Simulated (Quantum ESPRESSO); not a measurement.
# Bands by layer and vacuum level of the (001) face of SrAlSi (slab Sr3Al4Si4)

Aim: the bands that angle-resolved photoemission would see on the (001) face of SrAlSi (slab Sr3Al4Si4), and the vacuum level.

Program: Quantum ESPRESSO 7.5. Level of theory: DFT, PBEsol, plane waves, ultrasoft GBRV pseudopotentials, scalar-relativistic. Results are calculated unless marked as measured.

### Step 1. Starting point

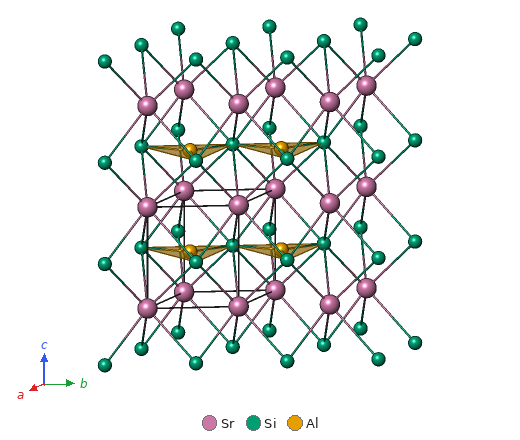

The starting structure, seen slightly off an axis (strontium pink, silicon teal, aluminium orange). 1×2×2 cells are drawn. Some periodic images of atoms are drawn too.

### Step 2. The crystal that the slab is cut from

The crystal itself, as given and without relaxation, is the reference for what the surface changes.

scf.in

```
&control
  calculation = 'scf'
  prefix = 'pes'
  outdir = './tmp'
  pseudo_dir = './pp'
  tprnfor = .true.
  tstress = .true.
/
&system
  ibrav = 0
  nat = 3
  ntyp = 3
  ecutwfc = 40.0
  ecutrho = 200.0
  occupations = 'smearing'
  nbnd = 13
  smearing = 'fd'
  degauss = 0.00367
/
&electrons
  conv_thr = 3e-09
  mixing_beta = 0.5
  electron_maxstep = 120
/
ATOMIC_SPECIES
Sr 87.6200 sr_pbesol_v1.uspp.F.UPF
Si 28.0850 si_pbesol_v1.uspp.F.UPF
Al 26.9815 al_pbesol_v1.uspp.F.UPF
CELL_PARAMETERS angstrom
 4.249780218 0.000000000 0.000000000
 -2.124890109 3.680417629 0.000000000
 0.000000000 0.000000000 4.779496090
ATOMIC_POSITIONS crystal
Sr 0.000000000 0.000000000 0.000000000
Si 0.333333333 0.666666667 0.500000000
Al 0.666666667 0.333333333 0.500000000
K_POINTS automatic
6 6 6 0 0 0
```

The run is started by

```sh
$ OMP_NUM_THREADS=1 mpirun -n 8 pw.x -nk 8 -in scf.in > scf.out
```

The program printed:

```text
Program PWSCF v.7.5 starts

     This program is part of the open-source Quantum ESPRESSO suite
     for quantum simulation of materials; please cite
         "P. Giannozzi et al., J. Phys.:Condens. Matter 21 395502 (2009);
         "P. Giannozzi et al., J. Phys.:Condens. Matter 29 465901 (2017);
         "P. Giannozzi et al., J. Chem. Phys. 152 154105 (2020);
          URL
     in publications or presentations arising from this work. More details at

     Parallel version (MPI & OpenMP), running on       8 processor cores
     Number of MPI processes:                 8
     Threads/MPI process:                     1

     MPI processes distributed on     1 nodes
     204382 MiB available memory on the printing compute node when the environment starts

     Current dimensions of program PWSCF are:
     Max number of different atomic species (ntypx) = 10
     Max number of k-points (npk) =  40000
     Max angular momentum in pseudopotentials (lmaxx) =  4
     Message from routine setup:
     using ibrav=0 with symmetry is DISCOURAGED, use correct ibrav instead

     K-points division:     npool     =       8
     Subspace diagonalization in iterative solution of the eigenvalue problem:
     a serial algorithm will be used

     G-vector sticks info
     --------------------
     sticks:   dense  smooth     PW     G-vecs:    dense   smooth      PW
     Sum         889     721    211                24089    17245    2869

     Using Slab Decomposition

     bravais-lattice index     =            0
     lattice parameter (alat)  =       8.0309  a.u.
     unit-cell volume          =     504.4781 (a.u.)^3
     number of atoms/cell      =            3
     number of atomic types    =            3
     number of electrons       =        17.00
     number of Kohn-Sham states=           13
     kinetic-energy cutoff     =      40.0000  Ry
     charge density cutoff     =     200.0000  Ry
     scf convergence threshold =      3.0E-09
     mixing beta               =       0.5000
     number of iterations used =            8  plain     mixing
     Exchange-correlation= SLA  PW   PSX  PSC
                           (   1   4  10   8   0   0   0)

     celldm(1)=   8.030921  celldm(2)=   0.000000  celldm(3)=   0.000000
     celldm(4)=   0.000000  celldm(5)=   0.000000  celldm(6)=   0.000000

     crystal axes: (cart. coord. in units of alat)
               a(1) = (   1.000000   0.000000   0.000000 )
               a(2) = (  -0.500000   0.866025   0.000000 )
               a(3) = (   0.000000   0.000000   1.124645 )

     reciprocal axes: (cart. coord. in units 2 pi/alat)
               b(1) = (  1.000000  0.577350 -0.000000 )
               b(2) = (  0.000000  1.154701  0.000000 )
               b(3) = (  0.000000 -0.000000  0.889169 )

     PseudoPot. # 1 for Sr read from file:
     ./pp/sr_pbesol_v1.uspp.F.UPF
     Pseudo is Ultrasoft + core correction, Zval = 10.0
     Generated by new atomic code, or converted to UPF format
     Using radial grid of  883 points,  6 beta functions with:
                l(1) =   0
                l(2) =   0
                l(3) =   1
                l(4) =   1
                l(5) =   2
                l(6) =   2
     Q(r) pseudized with  6 coefficients,  rinner =    1.400   1.400   1.400
                                                       1.400   1.400

     PseudoPot. # 2 for Si read from file:
     ./pp/si_pbesol_v1.uspp.F.UPF
     Pseudo is Ultrasoft + core correction, Zval =  4.0
     Generated by new atomic code, or converted to UPF format
     Using radial grid of  899 points,  6 beta functions with:
                l(1) =   0
                l(2) =   0
                l(3) =   1
                l(4) =   1
                l(5) =   2
                l(6) =   2
     Q(r) pseudized with  8 coefficients,  rinner =    0.900   0.900   0.900
                                                       0.900   0.900

     PseudoPot. # 3 for Al read from file:
     ./pp/al_pbesol_v1.uspp.F.UPF
     Pseudo is Ultrasoft + core correction, Zval =  3.0
     Generated by new atomic code, or converted to UPF format
     Using radial grid of  893 points,  3 beta functions with:
                l(1) =   0
                l(2) =   1
                l(3) =   2
     Q(r) pseudized with  8 coefficients,  rinner =    0.900   0.900   0.900
                                                       0.900   0.900

     atomic species   valence    mass     pseudopotential
     Sr               10.00    87.62000     Sr( 1.00)
     Si                4.00    28.08500     Si( 1.00)
     Al                3.00    26.98150     Al( 1.00)

     12 Sym. Ops. (no inversion) found

   Cartesian axes

     site n.     atom                  positions (alat units)
         1        Sr     tau(   1) = (   0.0000000   0.0000000   0.0000000  )
         2        Si     tau(   2) = (  -0.0000000   0.5773503   0.5623227  )
         3        Al     tau(   3) = (   0.5000000   0.2886751   0.5623227  )

     number of k points=    28  Fermi-Dirac smearing, width (Ry)=  0.0037
                       cart. coord. in units 2pi/alat
        k(    1) = (   0.0000000   0.0000000   0.0000000), wk =   0.0092593
        k(    2) = (   0.0000000   0.0000000   0.1481948), wk =   0.0185185
        k(    3) = (   0.0000000   0.0000000   0.2963897), wk =   0.0185185
        k(    4) = (   0.0000000   0.0000000  -0.4445845), wk =   0.0092593
        k(    5) = (   0.0000000   0.1924501   0.0000000), wk =   0.0555556
        k(    6) = (   0.0000000   0.1924501   0.1481948), wk =   0.1111111
        k(    7) = (   0.0000000   0.1924501   0.2963897), wk =   0.1111111
        k(    8) = (   0.0000000   0.1924501  -0.4445845), wk =   0.0555556
        k(    9) = (   0.0000000   0.3849002   0.0000000), wk =   0.0555556
        k(   10) = (   0.0000000   0.3849002   0.1481948), wk =   0.1111111
        k(   11) = (   0.0000000   0.3849002   0.2963897), wk =   0.1111111
        k(   12) = (   0.0000000   0.3849002  -0.4445845), wk =   0.0555556
        k(   13) = (   0.0000000  -0.5773503   0.0000000), wk =   0.0277778
        k(   14) = (   0.0000000  -0.5773503   0.1481948), wk =   0.0555556
        k(   15) = (   0.0000000  -0.5773503   0.2963897), wk =   0.0555556
        k(   16) = (   0.0000000  -0.5773503  -0.4445845), wk =   0.0277778
[...]
k(   21) = (   0.1666667   0.4811252   0.0000000), wk =   0.1111111
        k(   22) = (   0.1666667   0.4811252   0.1481948), wk =   0.2222222
        k(   23) = (   0.1666667   0.4811252   0.2963897), wk =   0.2222222
[...]
ethr =  3.50E-07,  avg # of iterations =  5.6

     negative rho (up, down):  6.634E-02 0.000E+00

     total cpu time spent up to now is        1.8 secs

     total energy              =     -86.37560422 Ry
     estimated scf accuracy    <       0.00000154 Ry

     iteration #  6     ecut=    40.00 Ry     beta= 0.50
     Davidson diagonalization with overlap
     ethr =  9.04E-09,  avg # of iterations =  3.7

     negative rho (up, down):  6.629E-02 0.000E+00

     total cpu time spent up to now is        2.1 secs

     total energy              =     -86.37560499 Ry
     estimated scf accuracy    <       0.00000012 Ry

     iteration #  7     ecut=    40.00 Ry     beta= 0.50
     Davidson diagonalization with overlap
     ethr =  7.17E-10,  avg # of iterations =  3.3

     negative rho (up, down):  6.629E-02 0.000E+00

     total cpu time spent up to now is        2.3 secs

     total energy              =     -86.37560501 Ry
     estimated scf accuracy    <       0.00000006 Ry

     iteration #  8     ecut=    40.00 Ry     beta= 0.50
     Davidson diagonalization with overlap
     ethr =  3.29E-10,  avg # of iterations =  2.0

     negative rho (up, down):  6.629E-02 0.000E+00

     total cpu time spent up to now is        2.5 secs

     End of self-consistent calculation

          k = 0.0000 0.0000 0.0000 (  2137 PWs)   bands (ev):

   -28.0546 -10.1733 -10.0299 -10.0299  -2.4959   5.4510   5.8991   5.8991
     6.7692   8.0808   9.6436   9.6436  11.4228

          k = 0.0000 0.0000 0.1482 (  2124 PWs)   bands (ev):

   -28.0542 -10.1952 -10.0287 -10.0287  -2.3673   4.4906   5.9751   5.9751
     7.7887   8.2679   9.1758   9.1758  11.0522

          k = 0.0000 0.0000 0.2964 (  2130 PWs)   bands (ev):

   -28.0535 -10.2384 -10.0263 -10.0263  -2.0834   3.4266   6.1451   6.1451
     8.4218   8.6596   8.6596   9.4249  10.1379

          k = 0.0000 0.0000-0.4446 (  2130 PWs)   bands (ev):

   -28.0531 -10.2596 -10.0251 -10.0251  -1.9235   2.9980   6.2414   6.2414
     8.4908   8.4908   8.6270   9.7440   9.7440

          k = 0.0000 0.1925 0.0000 (  2128 PWs)   bands (ev):

   -28.0518 -10.1642 -10.0828 -10.0414  -2.2049   4.3066   5.4848   5.6395
     7.1338   8.4817  10.0591  10.2314  10.7151

          k = 0.0000 0.1925 0.1482 (  2139 PWs)   bands (ev):

   -28.0514 -10.1845 -10.0804 -10.0401  -2.0964   4.3147   4.7713   5.6470
     7.6702   8.8798   9.7132   9.8913  10.3206

          k = 0.0000 0.1925 0.2964 (  2157 PWs)   bands (ev):

   -28.0507 -10.2240 -10.0761 -10.0375  -1.8613   3.7290   4.5420   5.6553
     8.0085   8.9809   9.4498   9.9246  10.5688

          k = 0.0000 0.1925-0.4446 (  2144 PWs)   bands (ev):

   -28.0504 -10.2433 -10.0740 -10.0362  -1.7322   3.3665   4.5925   5.6557
     8.3056   8.3890   9.5502  10.0965  10.5152

          k = 0.0000 0.3849 0.0000 (  2156 PWs)   bands (ev):

   -28.0461 -10.1851 -10.1460 -10.0643  -1.4140   2.3256   5.2381   5.6109
     6.9300   8.8841   9.2140  10.4086  10.6500

          k = 0.0000 0.3849 0.1482 (  2151 PWs)   bands (ev):

   -28.0457 -10.1822 -10.1614 -10.0628  -1.3612   2.3790   5.1718   5.2493
     7.0340   8.4025   9.6996  10.4026  11.4702

          k = 0.0000 0.3849 0.2964 (  2163 PWs)   bands (ev):

   -28.0451 -10.1956 -10.1727 -10.0597  -1.2561   2.5262   4.6369   5.0446
     7.0789   8.0101  10.6381  10.9697  11.5605

          k = 0.0000 0.3849-0.4446 (  2170 PWs)   bands (ev):

   -28.0448 -10.2108 -10.1696 -10.0582  -1.2040   2.6347   4.3352   4.9837
     6.9710   8.0953  11.0645  11.0688  11.4827

          k = 0.0000-0.5774 0.0000 (  2170 PWs)   bands (ev):

   -28.0432 -10.2346 -10.1369 -10.0757  -0.6971   1.1987   5.0731   5.7203
     6.6185   8.5798   9.8497  10.1854  10.4510

          k = 0.0000-0.5774 0.1482 (  2158 PWs)   bands (ev):

   -28.0429 -10.2301 -10.1514 -10.0740  -0.7111   1.2996   4.9830   5.6417
     6.7365   7.6435  10.4813  10.7124  11.1988

          k = 0.0000-0.5774 0.2964 (  2154 PWs)   bands (ev):

   -28.0423 -10.2209 -10.1803 -10.0708  -0.7455   1.5415   4.8171   5.4629
     6.2858   7.6295  11.2553  11.3682  11.8020

          k = 0.0000-0.5774-0.4446 (  2156 PWs)   bands (ev):

   -28.0419 -10.2163 -10.1946 -10.0692  -0.7655   1.6889   4.7402   5.3176
     5.9757   8.0261  10.8214  12.1164  12.2267

          k = 0.1667 0.2887 0.0000 (  2150 PWs)   bands (ev):

[...]
k = 0.1667 0.2887 0.1482 (  2156 PWs)   bands (ev):

[...]
k = 0.1667 0.2887 0.2964 (  2154 PWs)   bands (ev):

[...]
k = 0.1667 0.2887-0.4446 (  2160 PWs)   bands (ev):

[...]
k = 0.1667 0.4811 0.0000 (  2159 PWs)   bands (ev):

   -28.0432 -10.2083 -10.1369 -10.1030  -0.7939   1.6421   3.9253   5.8302
     7.9745   8.0378   9.6737  10.4042  11.2604

          k = 0.1667 0.4811 0.1482 (  2164 PWs)   bands (ev):

   -28.0429 -10.2043 -10.1514 -10.1009  -0.7862   1.6874   3.9706   5.6517
     7.2280   8.6777   9.9736  10.5684  11.6738

          k = 0.1667 0.4811 0.2964 (  2157 PWs)   bands (ev):

   -28.0423 -10.1963 -10.1801 -10.0966  -0.7760   1.7868   4.0991   5.3027
     6.6446   9.0431  10.4113  11.1727  11.7143

          k = 0.1667 0.4811-0.4446 (  2164 PWs)   bands (ev):

   -28.0419 -10.1947 -10.1919 -10.0945  -0.7734   1.8408   4.2047   5.0969
     6.4322   9.3114  10.1979  11.7127  11.7399

          k = 0.3333 0.5774 0.0000 (  2142 PWs)   bands (ev):

   -28.0418 -10.1722 -10.1704 -10.1323  -0.3698   1.4856   2.9858   6.1873
     7.1257   9.2130   9.7040  10.5197  12.1980

          k = 0.3333 0.5774 0.1482 (  2151 PWs)   bands (ev):

   -28.0415 -10.1686 -10.1674 -10.1460  -0.3862   1.4625   3.1510   5.9970
     6.8284   9.8708  10.2558  10.6774  11.1117

          k = 0.3333 0.5774 0.2964 (  2148 PWs)   bands (ev):

   -28.0408 -10.1732 -10.1614 -10.1613  -0.4194   1.4153   3.5218   5.7081
     6.4617   9.8062  11.2021  11.3336  11.3501

          k = 0.3333 0.5774-0.4446 (  2148 PWs)   bands (ev):

   -28.0405 -10.1867 -10.1583 -10.1577  -0.4362   1.3912   3.7350   5.5925
     6.3309   9.3039  11.2632  11.7411  12.3825

     the Fermi energy is     7.1601 ev

!    total energy              =     -86.37560502 Ry
     estimated scf accuracy    <          5.1E-10 Ry
     smearing contrib. (-TS)   =      -0.00092850 Ry
     internal energy E=F+TS    =     -86.37467652 Ry

     The total energy is F=E-TS. E is the sum of the following terms:
     one-electron contribution =     -13.83156479 Ry
     hartree contribution      =      12.51332488 Ry
     xc contribution           =     -26.60972100 Ry
     ewald contribution        =     -58.44671560 Ry

     convergence has been achieved in   8 iterations

     negative rho (up, down):  6.629E-02 0.000E+00

     Forces acting on atoms (cartesian axes, Ry/au):

     atom    1 type  1   force =    -0.00000000   -0.00000000    0.00000000
     atom    2 type  2   force =     0.00000000    0.00000000    0.00000000
     atom    3 type  3   force =    -0.00000000   -0.00000000    0.00000000

     Total force =     0.000000     Total SCF correction =     0.000000

     Computing stress (Cartesian axis) and pressure

     negative rho (up, down):  6.629E-02 0.000E+00
          total   stress  (Ry/bohr**3)                   (kbar)     P=      -14.54
  -0.00006605  -0.00000000   0.00000000           -9.72       -0.00        0.00
  -0.00000000  -0.00006605  -0.00000000           -0.00       -9.72       -0.00
   0.00000000  -0.00000000  -0.00016450            0.00       -0.00      -24.20

     XML data file, charge density, pseudopotentials, collected wavefunctions

     Called by init_run:

     Called by electrons:

     Called by c_bands:

     Called by *egterg:

     Called by h_psi:
                                        0.00s GPU  (     155 calls)

     General routines

     Parallel routines

=------------------------------------------------------------------------------=
   JOB DONE.
=------------------------------------------------------------------------------=
```

The job ended after 3.3 s (8 MPI ranks of Arm Neoverse V2, shared host).

Numbers from this step:

```yaml
free_energy: -1175.2000 eV
fermi_energy: 7.160 eV
pressure: -1.454 GPa
```

The run ends at a pressure of -1.45 GPa.

(Continued in part 2 of 6.)

[Logs are printed without paths, hosts, clocks, repeated set-up lines and the standing remarks that a program may print on its own settings, such as how far it seeks lower states.]

[Hosts, paths, dates, database ids (printed as entryN), source tags and the programs' standing remarks are cut or masked in the printed files.]

[Maps of the electrostatic potential energy from the unnamed code leave out the sawtooth potential of an applied field or a dipole correction, so their vacuum need not be flat; work functions include it.]
